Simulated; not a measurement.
# Al: symmetry broken, then relaxed

Aim: for Al, disturb the structure and relax it again.

Computed with an electronic-structure code (DFT PBEsol, scalar-relativistic, plane waves, PAW, unless a step's input says otherwise).

2 further runs of the same task are left out: 2 set aside as unsound or not needed.

### 1 The system as given

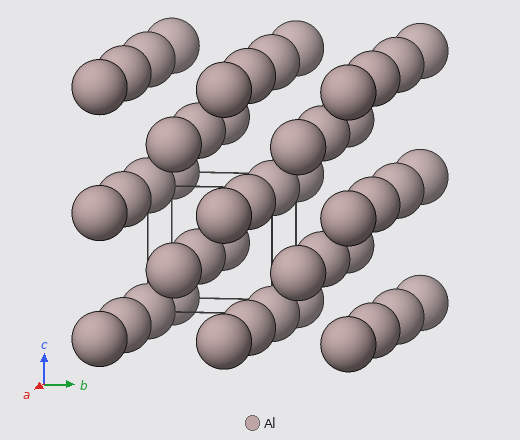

Start, viewed slightly off an axis; aluminium light grey. 3×2×2 cells are drawn. Atoms on the faces are drawn again on the opposite ones.

As a file:

```
CELL_PARAMETERS angstrom
0.00000 -3.21288 0.00000
-3.21288 0.00000 0.00000
0.00000 0.00000 -3.21288
ATOMIC_POSITIONS crystal
Al 0.50000 0.50000 0.50000
Al 0.00000 0.00000 0.00000
```

It goes back to an entry of the Materials Project, which need not be the stable form.

It is built from the cell relaxed beforehand with the same method (16.58 Å³/atom).

### 2 The reference: the undisturbed cell on the scan's mesh

Input file input.yaml:

```yaml
crystal:
  lattice:
    - [0.0, -3.2128780077, 0.0]
    - [-3.2128780077, 0.0, 0.0]
    - [0.0, 0.0, -3.2128780077]
  atoms:
    - { symbol: Al, position: [0.5, 0.5, 0.5] }
    - { symbol: Al, position: [0.0, 0.0, 0.0] }
basis:
  ecutwfc: 420
kpoints:
  mp_grid: { grid: [10, 10, 10] }
hamiltonian:
  xc: pbesol
scf:
  occupations: { method: gaussian, width: 0.15 }
output:
  forces: true
  stress: true
  eigenvalues: true
```

On the command line:

```sh
dft run input.yaml --threads 1 --pin off --max-ram 2560MiB --backend cpu --events-out ev --progress --plain --runs-dir out
```

Output:

```text
Warning: RAYON_NUM_THREADS=1 ignored (pool sized by the plan → 1); use --threads N
Engine: dft, x86_64-unknown-linux-gnu
Pseudopotentials: kind: paw
Pseudopotential: Al, paw, valence charge 3, recommended cutoff 420 eV (normal), Al.paw
Functional definition: PBEsol
  exchange = pbesol_x
  correlation = pbesol_c
Crystal: 2 atoms, lattice volume = 33.165 Å³
Basis set: ecut = 420 eV, 619 PW (Γ), exchange–correlation on 48×48×48 points (8 copies of the dense FFT grid, shifted against one another)
Bands: 7, of which v1, the nominal top of the filled ones, is band 3 counted from 1 (2 counted from 0)
Symmetry: 96 space group operations
Space group: Im-3m (ITA 229), of the structure as read, at distance tolerance 3.2e-5 Å
k-points: 56 of 1000
Non-local potential: Al, projectors of the file, l = 0: 2, l = 1: 2, l = 2: 1
PAW form: soft (Blöchl's): semilocal exchange-correlation on the pseudo side does not see the compensation charge
PAW frozen core: Al, regenerated for the run's functional, and the local potential with it (the file was generated under x = pbe(κ = 0.804, μ = 0.2195149727645171), c = pbe(β = 0.06672455060314922))
PAW one-centre angular grid: Al, 110 points (default); XC on 64 Gauss nodes
Initial density: superposition of atomic densities (neutral atoms: chi_scale 0, normalization atom), corrected by the library's trained network
Initial wavefunctions: pseudopotential atomic-orbital guess
Functional: x = pbesol(κ = 0.804, μ = 0.12345679012345678), c = pbesol(β = 0.046)
SCF iter   1: F=—  HF=-1048.901441 eV  |F-HF|=—  |Δ(HF+E_count)|=         —  Δρ=4.09e-4  dr2=1.01e-5  ethr=1.77e-3  ⟨swp⟩=5.0  Hψ=7133  notcnv=0  defer=8
automatic band count: the SCF goes on with 11 bands, as 7 were too few: the levels above may hold too much charge
preconditioner: auto → none  [metal: Δε(μ)=0.073 eV  Ē_g=12.421 eV  σ=0.150 eV  W_gap=0.27  n_scr=6 (ndim 8)  ℏωp=15.8 eV  f_vac=0.000  D(μ)=1.28/eV (n_scr^D=6)  sad-step TF]
SCF iter   2: F=—  HF=-1048.901487 eV  |F-HF|=—  |Δ(HF+E_count)|=   4.58e-5  Δρ=2.22e-4  dr2=3.27e-6  ethr=1.69e-7  ⟨swp⟩=2.2  Hψ=1238  notcnv=0  defer=9
iter 3 did not close the SCF: its close was put off for the readings that it lacked (scf_convergence_deferred on its scf_iter line)
SCF iter   3: F=-1048.901489 eV  HF=-1048.901489 eV  |F-HF|=2.04e-8  |Δ(HF+E_count)|=   1.40e-6  Δρ=1.67e-5  dr2=6.23e-8  ethr=5.45e-8  ⟨swp⟩=2.0  Hψ=649  notcnv=0  defer=9
iter 4 did not close the SCF: its close was put off for the readings that it lacked (scf_convergence_deferred on its scf_iter line)
SCF iter   4: F=-1048.901489 eV  HF=-1048.901489 eV  |F-HF|=7.93e-10  |Δ(HF+E_count)|=   1.82e-8  Δρ=4.05e-6  dr2=2.47e-9  ethr=1.04e-9  ⟨swp⟩=1.0  Hψ=477  notcnv=0  defer=9
iter 5 did not close the SCF: its close was put off for the readings that it lacked (scf_convergence_deferred on its scf_iter line)
SCF iter   5: F=-1048.901489 eV  HF=-1048.901489 eV  |F-HF|=0.00e0  |Δ(HF+E_count)|=  7.49e-10  Δρ=6.51e-8  dr2=5.56e-13  ethr=4.11e-11  ⟨swp⟩=1.0  Hψ=474  notcnv=0  defer=9
SCF iter   6: F=-1048.901489 eV  HF=-1048.901489 eV  |F-HF|=2.27e-13  |Δ(HF+E_count)|=  2.05e-12  Δρ=1.26e-8  dr2=5.90e-14  ethr=1.00e-12  ⟨swp⟩=4.3  Hψ=2481  notcnv=0
SCF 1 converged in 6 iterations: F = -1048.901489 eV  dr2 = 5.90e-14
SCF converged after 6 iterations
Free energy (F): -1048.901489 eV
Harris-Foulkes:  -1048.901489 eV  (|F-HF|=2.27e-13)
Internal energy: -1048.887070 eV  (E = F + TS)
E sigma→0 (E₀):  -1048.894279 eV
Entropy (-TS):   -0.014419 eV (-7.209 meV/atom)
Fermi energy:    7.865410 eV
--- Per-component energies (eV) ---
  E_band       = 20.715848
  E_kinetic    = 45.357388
  E_local      = 19.371006  (includes V_loc(G=0)·N_el)
  E_nonlocal   = 21.156938
  E_hartree    = 0.128035
  E_xc         = -78.730292
  E_vxc        = -58.184895  (∫ρ·V_xc dr)
  E_paw        = -909.413849  (= ΣΔE_a)
  E_vpaw       = -7.240654  (= ΣTr[D̂ρ^β])
  E_aug_tail   = -0.000005  (compensation charges beyond the density's cutoff)
  E_ewald      = -146.794569
  E_core_change = 0.038278  (= ΣΔE_core)
  E_smearing   = -0.014419  (= −TS)
  E_closure    = 0.000000  (closes the sum)
  Σ components = -1048.901489   (vs F -1048.901489, Δ=0.00e0)
--- Forces (eV/Å), atoms counted from 1 ---
  atom   1  Al    -0.00000000     0.00000000     0.00000000
  atom   2  Al    -0.00000000    -0.00000000     0.00000000
  max |Σ_I F_I| component: 1.93e-31 eV/Å
--- Stress (GPa, compression-positive) ---
        0.323284      -0.000000       0.000000
       -0.000000       0.323284      -0.000000
       -0.000000      -0.000000       0.323284
  P = ⅓ Tr σ = 0.3233 GPa (3.233 kbar)
--- Band table (eV; the first three rows and the last of 56) ---
  k-point 0: bands = ["-3.2522", "9.6910", "9.6910", "9.6910", "10.8037", "10.8037", "13.3564", "20.9447", "20.9447", "20.9447", "22.4222"]
  k-point 1: bands = ["-3.1089", "7.8356", "9.8156", "9.8156", "10.9472", "12.1319", "14.2464", "19.5677", "19.5677", "21.0843", "21.5474"]
  k-point 2: bands = ["-2.6798", "5.6245", "10.1909", "10.1909", "11.3776", "12.9307", "16.7362", "17.6299", "17.6299", "19.9071", "20.1069"]
  k-point 55: bands = ["6.8609", "6.8609", "6.8609", "6.8609", "6.8609", "6.8609", "8.1973", "8.1973", "29.3158", "29.3158", "29.3158"]
```

Run time: 0.65 s. Hardware: 1 thread of Intel Xeon 6975P-C (Granite Rapids), shared host; peak memory 0.33 GiB.

The cell is repeated 2 times, 2 atoms in all. The reference gives a free energy of -1048.9015 eV, pressure 0.32 GPa, largest force 0.000 eV/Å and gap on the mesh none (metal).

### 3 Breaking the symmetry

A zone-boundary wave of random shape, sigma 0.4 Å. Displacements in the unstrained cell, with the mean shift removed:

```csv
atom,ux (Å),uy (Å),uz (Å)
Al1,0.089,0.427,-0.441
Al2,-0.089,-0.427,0.441
```

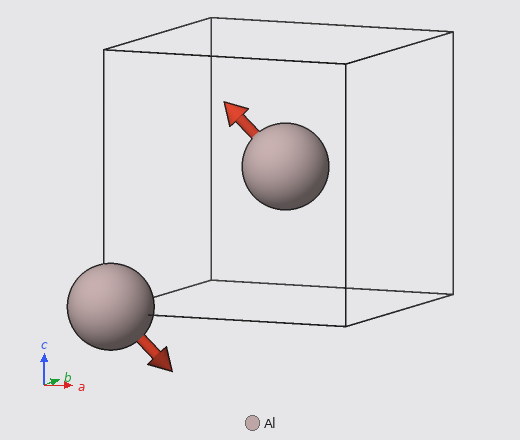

The displacements as arrows, enlarged. Each atom of the cell is drawn once.

### 4 The disturbed cell, one point

input.yaml, as its differences from that of step 2:

```diff
@@ -6,4 +6,4 @@
   atoms:
-    - { symbol: Al, position: [0.5, 0.5, 0.5] }
-    - { symbol: Al, position: [0.0, 0.0, 0.0] }
+    - { symbol: Al, position: [0.3671653262, 0.4722553433, 0.6371866472] }
+    - { symbol: Al, position: [0.1328346738, 0.0277446567, -0.1371866472] }
 basis:
```

On the command line:

```sh
dft run input.yaml --threads 1 --pin off --max-ram 2560MiB --backend cpu --events-out ev --progress --plain --runs-dir out
```

Output:

```text
Warning: RAYON_NUM_THREADS=1 ignored (pool sized by the plan → 1); use --threads N
Engine: dft, x86_64-unknown-linux-gnu
Pseudopotentials: kind: paw
Pseudopotential: Al, paw, valence charge 3, recommended cutoff 420 eV (normal), Al.paw
Functional definition: PBEsol
  exchange = pbesol_x
  correlation = pbesol_c
Crystal: 2 atoms, lattice volume = 33.165 Å³
Basis set: ecut = 420 eV, 619 PW (Γ), exchange–correlation on 48×48×48 points (8 copies of the dense FFT grid, shifted against one another)
Bands: 7, of which v1, the nominal top of the filled ones, is band 3 counted from 1 (2 counted from 0)
Symmetry: 2 space group operations
Space group: P-1 (ITA 2), of the structure as read, at distance tolerance 3.2e-5 Å
k-points: 504 of 1000
Non-local potential: Al, projectors of the file, l = 0: 2, l = 1: 2, l = 2: 1
PAW form: soft (Blöchl's): semilocal exchange-correlation on the pseudo side does not see the compensation charge
PAW frozen core: Al, regenerated for the run's functional, and the local potential with it (the file was generated under x = pbe(κ = 0.804, μ = 0.2195149727645171), c = pbe(β = 0.06672455060314922))
PAW one-centre angular grid: Al, 110 points (default); XC on 64 Gauss nodes
Initial density: superposition of atomic densities (neutral atoms: chi_scale 0, normalization atom), corrected by the library's trained network
Initial wavefunctions: pseudopotential atomic-orbital guess
Functional: x = pbesol(κ = 0.804, μ = 0.12345679012345678), c = pbesol(β = 0.046)
SCF iter   1: F=—  HF=-1042.586765 eV  |F-HF|=—  |Δ(HF+E_count)|=         —  Δρ=4.16e-3  dr2=7.28e-3  ethr=1.77e-3  ⟨swp⟩=5.4  Hψ=32096  notcnv=0
preconditioner: auto → none  [metal: Δε(μ)=0.012 eV  Ē_g=8.767 eV  σ=0.150 eV  W_gap=0.04  n_scr=6 (ndim 8)  ℏωp=15.8 eV  f_vac=0.000  D(μ)=0.80/eV (n_scr^D=6)  sad-step TF]
SCF iter   2: F=—  HF=-1042.585412 eV  |F-HF|=—  |Δ(HF+E_count)|=   1.35e-3  Δρ=2.15e-3  dr2=1.90e-3  ethr=1.21e-4  ⟨swp⟩=1.0  Hψ=7560  notcnv=0
SCF iter   3: F=—  HF=-1042.584911 eV  |F-HF|=—  |Δ(HF+E_count)|=   5.00e-4  Δρ=2.18e-4  dr2=1.93e-5  ethr=3.16e-5  ⟨swp⟩=2.0  Hψ=4848  notcnv=0
SCF iter   4: F=—  HF=-1042.584934 eV  |F-HF|=—  |Δ(HF+E_count)|=   2.25e-5  Δρ=6.57e-5  dr2=2.47e-6  ethr=3.21e-7  ⟨swp⟩=2.3  Hψ=4927  notcnv=0
iter 5 did not close the SCF: its close was put off for the readings that it lacked (scf_convergence_deferred on its scf_iter line)
SCF iter   5: F=-1042.584933 eV  HF=-1042.584933 eV  |F-HF|=5.13e-8  |Δ(HF+E_count)|=   8.90e-7  Δρ=1.24e-5  dr2=7.77e-8  ethr=4.12e-8  ⟨swp⟩=2.0  Hψ=4725  notcnv=0
SCF iter   6: F=-1042.584933 eV  HF=-1042.584933 eV  |F-HF|=2.73e-10  |Δ(HF+E_count)|=   2.83e-8  Δρ=1.78e-6  dr2=1.00e-9  ethr=1.30e-9  ⟨swp⟩=3.0  Hψ=14592  notcnv=0
SCF 1 converged in 6 iterations: F = -1042.584933 eV  dr2 = 1.00e-9
SCF converged after 6 iterations
Free energy (F): -1042.584933 eV
Harris-Foulkes:  -1042.584933 eV  (|F-HF|=2.73e-10)
Internal energy: -1042.575828 eV  (E = F + TS)
E sigma→0 (E₀):  -1042.580381 eV
Entropy (-TS):   -0.009105 eV (-4.552 meV/atom)
Fermi energy:    7.428391 eV
--- Per-component energies (eV) ---
  E_band       = 17.774412
  E_kinetic    = 51.619339
  E_local      = -0.614490  (includes V_loc(G=0)·N_el)
  E_nonlocal   = 27.976605
  E_hartree    = 4.297804
  E_xc         = -80.501899
  E_vxc        = -60.091847  (∫ρ·V_xc dr)
  E_paw        = -912.121713  (= ΣΔE_a)
  E_vpaw       = -9.710714  (= ΣTr[D̂ρ^β])
  E_aug_tail   = -0.000007  (compensation charges beyond the density's cutoff)
  E_ewald      = -133.269744
  E_core_change = 0.038278  (= ΣΔE_core)
  E_smearing   = -0.009105  (= −TS)
  E_closure    = 0.000000  (closes the sum)
  Σ components = -1042.584933   (vs F -1042.584933, Δ=0.00e0)
--- Forces (eV/Å), atoms counted from 1 ---
  atom   1  Al    -7.95980240    -9.71312611     9.40331868
  atom   2  Al     7.95980240     9.71312611    -9.40331868
  max |Σ_I F_I| component: 0.00e0 eV/Å
--- Stress (GPa, compression-positive) ---
      131.853166      29.102217     -28.169767
       29.102216      23.929950     -35.209076
      -28.169766     -35.209076      21.119427
  P = ⅓ Tr σ = 58.9675 GPa (589.675 kbar)
--- Band table (eV; the first three rows and the last of 504) ---
  k-point 0: bands = ["-3.6470", "8.3982", "9.2669", "9.4462", "10.1791", "10.4621", "12.1433"]
  k-point 1: bands = ["-3.5148", "7.5364", "8.4962", "9.4361", "10.3959", "11.5749", "13.0522"]
  k-point 2: bands = ["-3.1243", "5.4280", "8.7724", "9.7305", "10.7123", "12.1405", "15.3730"]
  k-point 503: bands = ["4.0584", "4.3081", "6.1144", "7.0901", "7.1251", "7.6967", "9.6675"]
```

It took 3.4 s on 1 thread of Intel Xeon 6975P-C (Granite Rapids), shared host; peak memory 0.44 GiB.

[end of part 1 of 2]
